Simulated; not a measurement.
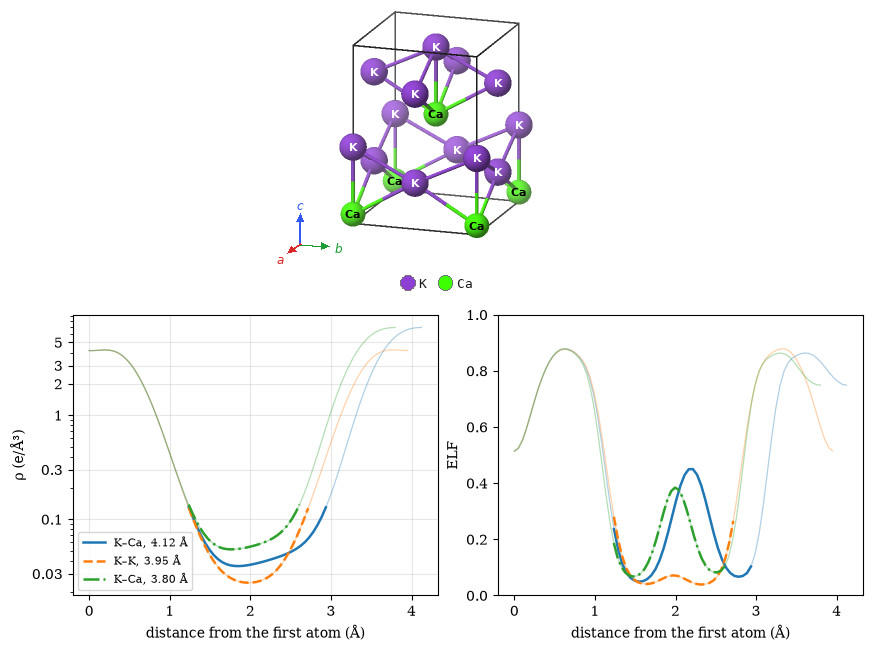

The picture shows: K$_{3}$Ca. Valence electron density and ELF along straight lines between neighbouring atoms. Thin, pale parts lie inside the atomic spheres. The structure is drawn too.

Space group I4mm; a structure from a database of computed crystals, not necessarily the ambient phase; changed on purpose from its base cell (mode 4 frozen in at -0.700 Å, equal normal strain along x, y and z +0.0167); not relaxed (largest force 0.7 eV/Å); computed without spin polarisation.

All numbers below come from DFT PBEsol, scalar-relativistic, plane waves, PAW.

The density is the valence pseudo-density of a PAW calculation; it isn't the true density close to the nuclei.

Input file:

```
crystal:
  lattice:
    - [0.0, 5.0337487984, 5.0337487984]
    - [5.0337487984, 0.0, 5.0337487984]
    - [5.0337487984, 5.0337487984, 0.0]
  atoms:
    - { symbol: K, position: [0.7413742747, 0.7586257253, 0.7586257253] }
    - { symbol: K, position: [0.2413742747, 0.2586257253, 0.2586257253] }
    - { symbol: K, position: [0.570691847, 0.429308153, 0.429308153] }
    - { symbol: Ca, position: [-0.0521340549, 0.0521340549, 0.0521340549] }
basis:
  ecutwfc: 420
kpoints:
  mp_grid: { grid: [8, 8, 8] }
hamiltonian:
  xc: pbesol
scf:
  occupations: { method: gaussian, width: 0.15 }
output:
  forces: true
  stress: true
  eigenvalues: true
  write_density: true
  write_potential: true
  elf: true
  volumetric_format: npy
```

Run with:

```sh
dft run input.yaml --threads 2 --pin off --max-ram 4096MiB --backend cpu --events-out ev --progress --plain --runs-dir out
```

Below, planes, directions and counts refer to the conventional cell (a = 7.12 Å, b = 7.12 Å, c = 10.07 Å, α = 90.00°, β = 90.00°, γ = 90.00°).

What can be read from the curves?

K–Ca (4.12 Å): the density is about 0.04 e/Å³ at the midpoint; the ELF is about 0.40 at the midpoint: no localised pair shows between them.
K–K (3.95 Å): the density is about 0.02 e/Å³ at the midpoint; the ELF is about 0.05 at the midpoint (no shared electron pair shows on this line).
K–Ca (3.80 Å): ρ at the midpoint is about 0.05 e/Å³; the ELF is about 0.35 at the midpoint; no shared electron pair shows on this line.

Timing: the PBEsol single point behind this (4 atoms in its input) took 31 s (wall time) on 2 threads of Arm Neoverse N1, with a peak memory of 0.64 GiB. The host was shared, and the program was a development build.
